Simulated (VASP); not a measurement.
# Bands of ZnAu along high-symmetry lines

ZnAu, cubic, space group Pm3̄m (No. 221); a = 3.188 Å. The bands below were calculated in VASP with the PBEsol functional (12 × 12 × 12 k-points). Zero is the Fermi level.

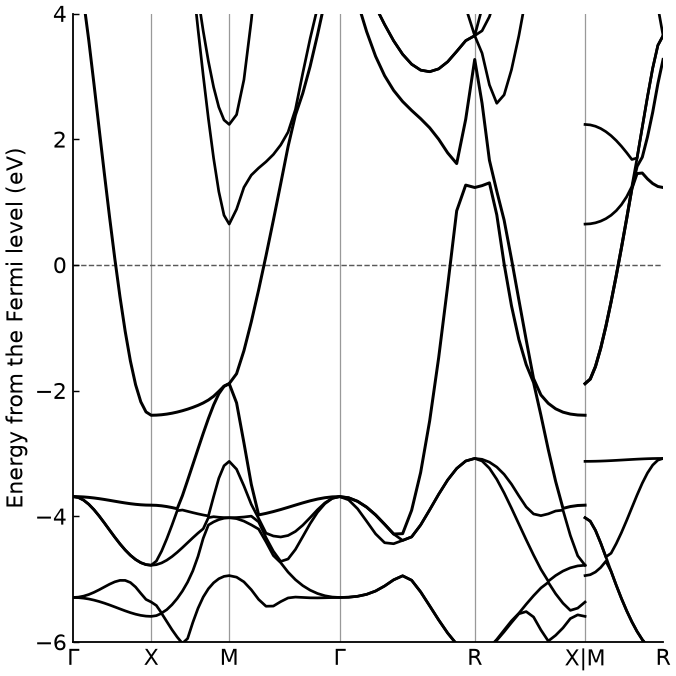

There is no gap: two bands pass through the Fermi level on the path. The lowest of them runs from −4.28 eV between Γ and R (about 40 % of the way from Γ) to 1.46 eV between R and M (about 27 % of the way from R). Another, higher up, runs from −2.39 eV at X to 4.87 eV at Γ. No spin–orbit coupling is included, which for Au changes the bands noticeably.

Measured cost: 13 s on 2 MPI ranks of Intel Xeon Platinum 8488C (Sapphire Rapids), shared host (VASP, SCF and bands, PBEsol, ZnAu, 2 atoms, k-mesh 12×12×12, cutoff 400 eV).
